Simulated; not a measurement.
# C₂H₆BFSi: single points with varied inputs, part 2 of 2

Gaussian basis; the settings change from run to run.

### 8 B97M-V/cc-pVDZ

Set apart from the defaults: charge -1, multiplicity 2, atoms shaken by 0.03 Å, relativity set to scalar.

in.yaml

```yaml
crystal:
  periodic: [false, false, false]
  atoms:
    - {symbol: C, position_ang: [-0.560143, 1.676264, -0.557712]}
    - {symbol: C, position_ang: [-0.791942, 0.449347, -1.021109]}
    - {symbol: Si, position_ang: [-0.034090, -1.094372, -0.149356]}
    - {symbol: B, position_ang: [1.134263, -0.716673, 1.430307]}
    - {symbol: F, position_ang: [1.324526, 0.464153, 1.898384]}
    - {symbol: H, position_ang: [-0.971792, 2.475807, -1.092708]}
    - {symbol: H, position_ang: [0.036433, 1.948027, 0.332891]}
    - {symbol: H, position_ang: [-1.412228, 0.341216, -1.862178]}
    - {symbol: H, position_ang: [0.778999, -1.792001, -1.143676]}
    - {symbol: H, position_ang: [-1.106623, -2.061370, 0.164317]}
    - {symbol: H, position_ang: [1.647812, -1.701122, 2.017544]}
basis:
  gaussian: {orbitals: cc-pVDZ}
total_charge: -1
magnetization: {spin_polarized: true, initial_magnetization: 1}
hamiltonian: {xc: {name: B97M-V}, pseudopotentials: {relativity: scalar}}
output: {forces: true}
```

The run is started by

```sh
$ dft run in.yaml --threads 4 --pin off --events-out ev --progress --plain --max-ram 10444MiB
```

Output:

```text
Functional definition: B97M-V
  name "B97M-V"
  cite "Mardirossian & Head-Gordon, J. Chem. Phys. 142, 074111 (2015) doi:10.1063/1.4907719"
  cite "Becke, J. Chem. Phys. 107, 8554 (1997) doi:10.1063/1.475007"
  cite "Vydrov & Van Voorhis, J. Chem. Phys. 133, 244103 (2010) doi:10.1063/1.3521275"
  # Of w^i u^j: cxij and so on, Table III.
  parameter cx00 = 1.000
  parameter cx01 = 1.308
  parameter cx02 = 1.901
  parameter cx10 = 0.416
  parameter cx11 = 3.070
  parameter css00 = 1.000
  parameter css02 = -1.855
  parameter css10 = -5.668
  parameter css32 = -20.497
  parameter css42 = -20.364
  parameter cos00 = 1.000
  parameter cos01 = 1.573
  parameter cos03 = -6.298
  parameter cos10 = 2.535
  parameter cos32 = -6.427
  parameter b = 6.0
  parameter c = 0.01
  gx(w, u) = cx00 + cx01*u + cx02*u^2 + (cx10 + cx11*u)*w
  gss(w, u) = css00 + css02*u^2 + css10*w + (css32*w^3 + css42*w^4)*u^2
  gos(w, u) = cos00 + cos01*u + cos03*u^3 + cos10*w + cos32*w^3*u^2
  exchange = spin_sum(e_x_unif_s*gx(b97_w, b97_u_x))
  correlation = spin_sum(e_c_pw_mod_same_spin*gss(b97_w, b97_u_same))
      + integral(e_c_pw_mod_opposite_spin*gos(b97_w_opposite, b97_u_opposite)) + vv10(b, c)
1236 factors; their error is unknown
mean field evaluation 1: about -13448.2056 eV, gradient 3.6e1 eV
mean field evaluation 2: about -13399.1733 eV, gradient 8.6e1 eV
mean field evaluation 4: about -13454.9383 eV, gradient 1.8e1 eV
mean field evaluation 8: about -13457.2658 eV, gradient 9.6e-1 eV
mean field evaluation 16: about -13457.2332 eV, gradient 4.3e-3 eV
mean field evaluation 32: about -13457.2015 eV, gradient 4.4e-1 eV
mean field -13457.23322175 eV, -494.5441992589 hartree, gradient 3.3e-5 eV, S^2 0.754086; 3 other end points of the search recorded, 0 dependent functions left out
the calculation of the forces begins
reference -13457.23327949 eV, -494.5442013811 hartree; 24, 23 occupied and 80, 81 virtual orbitals, 1236 factors
Total energy: -13457.23327949 eV, -494.5442013811 hartree
Relativity: scalar
Atom 0 at    -0.560143     1.676264    -0.557712 Å, force     0.602419    -0.260752     0.829192 eV/Å
Atom 1 at    -0.791942     0.449347    -1.021109 Å, force     1.428044    -1.160986     2.107012 eV/Å
Atom 2 at    -0.034090    -1.094372    -0.149356 Å, force     0.812165     1.504537     1.437145 eV/Å
Atom 3 at     1.134263    -0.716673     1.430307 Å, force    -1.034423    -4.785989    -2.203599 eV/Å
Atom 4 at     1.324526     0.464153     1.898384 Å, force     0.923101     4.931767     2.200511 eV/Å
Atom 5 at    -0.971792     2.475807    -1.092708 Å, force    -0.741676     1.782757    -0.793813 eV/Å
Atom 6 at     0.036433     1.948027     0.332891 Å, force    -0.197162    -0.547629    -0.452303 eV/Å
Atom 7 at    -1.412228     0.341216    -1.862178 Å, force    -0.987446    -0.039105    -1.501533 eV/Å
Atom 8 at     0.778999    -1.792001    -1.143676 Å, force     0.234163    -0.885246    -1.279100 eV/Å
Atom 9 at    -1.106623    -2.061370     0.164317 Å, force    -0.974677    -0.810400    -0.303805 eV/Å
Atom 10 at     1.647812    -1.701122     2.017544 Å, force    -0.064508     0.271044    -0.039706 eV/Å
Dipole moment:    -0.415647     0.688846    -0.450948 e Å
```

Run time: 11 s. Hardware: 4 threads of Arm Neoverse V1, shared host; peak memory 0.34 GiB.

Largest force 5.479 eV/Å, ⟨S²⟩ 0.754.

### 9 revPBE/6-31++G**

This run has a point charge of 1.00 e beside it, D4 dispersion, high accuracy, the search for lower states set to full.

in.yaml

```yaml
crystal:
  periodic: [false, false, false]
  atoms:
    - {symbol: C, position_ang: [-0.578040, 1.678133, -0.554521]}
    - {symbol: C, position_ang: [-0.767035, 0.436364, -0.994268]}
    - {symbol: Si, position_ang: [-0.026099, -1.081156, -0.207634]}
    - {symbol: B, position_ang: [1.124704, -0.757959, 1.438960]}
    - {symbol: F, position_ang: [1.349432, 0.453805, 1.922811]}
    - {symbol: H, position_ang: [-1.031035, 2.534718, -1.046508]}
    - {symbol: H, position_ang: [0.035138, 1.896754, 0.314026]}
    - {symbol: H, position_ang: [-1.397013, 0.298837, -1.872654]}
    - {symbol: H, position_ang: [0.814946, -1.816697, -1.199895]}
    - {symbol: H, position_ang: [-1.106486, -2.035775, 0.184758]}
    - {symbol: H, position_ang: [1.646989, -1.664123, 2.035624]}
basis:
  gaussian: {orbitals: "6-31++G**", point_charges: [{charge: 1.00, position_ang: [4.540, 0.243, 0.893]}]}
hamiltonian: {xc: {name: revPBE}, dispersion: d4}
accuracy: high
scf: {lower_state_search: full}
```

Launched as before.

Output:

```text
Functional definition: revPBE
  name "revPBE"
  cite "Zhang & Yang, Phys. Rev. Lett. 80, 890 (1998) doi:10.1103/PhysRevLett.80.890"
  cite "Perdew, Burke & Ernzerhof, Phys. Rev. Lett. 77, 3865 (1996) doi:10.1103/PhysRevLett.77.3865"
  parameter kappa = 1.245
  parameter beta = 0.06672455060314922
  exchange = pbe_x(kappa = kappa, mu = beta*pi^2/3)
  correlation = pbe_c(beta = beta)
2881 factors; integrals over basis functions are off by at most 3.8e-9 eV
mean field evaluation 1: about -13429.0266 eV, gradient 6.3e1 eV
mean field evaluation 2: about -13429.0196 eV, gradient 6.3e1 eV
mean field evaluation 4: about -13436.7181 eV, gradient 2.6e1 eV
mean field evaluation 8: about -13439.2272 eV, gradient 8.0e-1 eV
mean field evaluation 16: about -13439.2279 eV, gradient 1.7e-4 eV
mean field evaluation 32: about -13404.1224 eV, gradient 4.3e1 eV
mean field -13439.22790856 eV, -493.8825162036 hartree, gradient 2.8e-8 eV, S^2 0.000000; 0 other end points of the search recorded, 0 dependent functions left out
reference -13439.22791748 eV, -493.8825165316 hartree; 23, 23 occupied and 112, 112 virtual orbitals, 2881 factors
Total energy: -13439.87758781 eV, -493.9063914759 hartree
```

It took 5 s on 4 threads of Arm Neoverse V1, shared host; peak memory 0.5 GiB.

### 10 PBE0-DH/pcseg-2

This run has atoms shaken by 0.03 Å.

in.yaml

```yaml
crystal:
  periodic: [false, false, false]
  atoms:
    - {symbol: C, position_ang: [-0.569346, 1.670198, -0.590653]}
    - {symbol: C, position_ang: [-0.801216, 0.372132, -0.899221]}
    - {symbol: Si, position_ang: [-0.026688, -1.145852, -0.205979]}
    - {symbol: B, position_ang: [1.095835, -0.737605, 1.415047]}
    - {symbol: F, position_ang: [1.354414, 0.449129, 1.930687]}
    - {symbol: H, position_ang: [-1.021576, 2.503295, -1.116683]}
    - {symbol: H, position_ang: [-0.013630, 1.935310, 0.371788]}
    - {symbol: H, position_ang: [-1.414028, 0.251642, -1.859183]}
    - {symbol: H, position_ang: [0.803898, -1.762253, -1.233353]}
    - {symbol: H, position_ang: [-1.117110, -2.059434, 0.127768]}
    - {symbol: H, position_ang: [1.589498, -1.688326, 2.022870]}
basis:
  gaussian: {orbitals: pcseg-2}
hamiltonian: {xc: {name: PBE0-DH}}
```

The command is unchanged.

Output:

```text
Functional definition: PBE0-DH
  name "PBE0-DH"
  cite "Brémond & Adamo, J. Chem. Phys. 135, 024106 (2011) doi:10.1063/1.3604569"
  cite "Perdew, Burke & Ernzerhof, Phys. Rev. Lett. 77, 3865 (1996) doi:10.1103/PhysRevLett.77.3865"
  parameter a = 1/2
  parameter c = 1/8
  exchange = (1 - a)*pbe_x + a*exact_x
  correlation = (1 - c)*pbe_c + c*(mp2_os + mp2_ss)
1404 factors; integrals over basis functions are off by at most 1.1e-3 eV
mean field evaluation 1: about -13427.1090 eV, gradient 4.3e1 eV
mean field evaluation 2: about -13427.2368 eV, gradient 4.3e1 eV
mean field evaluation 4: about -13431.3738 eV, gradient 4.3e0 eV
mean field evaluation 8: about -13431.4063 eV, gradient 2.3e-1 eV
mean field evaluation 16: about -13431.4064 eV, gradient 5.2e-5 eV
mean field -13431.40643642 eV, -493.5950824043 hartree, gradient 3.7e-6 eV, S^2 0.000000; 0 other end points of the search recorded, 0 dependent functions left out
9 core orbitals not correlated: weight in the atoms' cores, before any rotation towards them, 1.000 or more for the frozen orbitals, at most 0.000 for the correlated occupied ones
reference -13431.40646588 eV, -493.5950834868 hartree; 14, 14 occupied and 215, 215 virtual orbitals, 1404 factors
second order -25.99205997 eV of doubles, -0.00000000 eV of singles
Total energy: -13434.65547338 eV, -493.7144823101 hartree
```

Run time: 4.4 s. Hardware: 4 threads of Arm Neoverse V1, shared host; peak memory 0.56 GiB.

### 11 The runs in one table

```
            level  charge  multiplicity               geometry  functions  energy (eV)   time
       RPA/STO-3G       0             1                relaxed         35   -13244.315  3.3 s
  wPBEh/6-31++G**       0             3                relaxed        135   -13429.735    6 s
 SPW92/def2-TZVPP       0             1                relaxed        250   -13367.797  1.8 s
   B97M-V/cc-pVDZ       0             1  relaxed, point charge        104   -13440.099  3.5 s
     wPBEh/6-31G*       0             1                relaxed         91   -13433.378  1.1 s
PBEsol/cc-pVTZ-DK       0             1                relaxed        238   -13418.176  1.8 s
   B97M-V/cc-pVDZ      -1             2                 shaken        104   -13457.233   11 s
 revPBE/6-31++G**       0             1  relaxed, point charge        135   -13439.878    5 s
  PBE0-DH/pcseg-2       0             1                 shaken        238   -13434.655  4.4 s
```

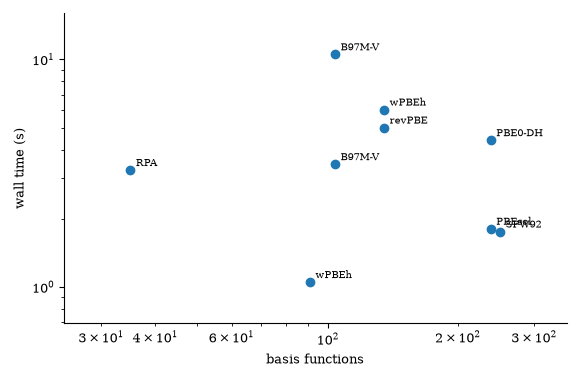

Wall time against the number of basis functions (shared host).

### 12 Results

This closing draws on all 2 parts.

```
                                         quantity                 value
                                             runs                     9
                                         quickest   wPBEh/6-31G*, 1.1 s
                                          slowest  B97M-V/cc-pVDZ, 11 s
spread of total energies, same state and geometry              189.1 eV
```

In words: Run time spans a factor of 10, from wPBEh/6-31G* to B97M-V/cc-pVDZ. The jobs differ in tasks and options as well as level. Total energies at one charge and spin differ by 189 eV between levels, so only differences within one level mean anything. Some of these runs are scalar-relativistic and others not, which shifts the totals of all-electron atoms past neon by several eV an atom and more; core potentials, where a basis has them, take the core out of the total altogether. At the PBE0-D4/def2-TZVP geometry and in the same state, the sound runs without point charges leave forces up to 0.35 eV/Å (PBEsol/cc-pVTZ-DK).
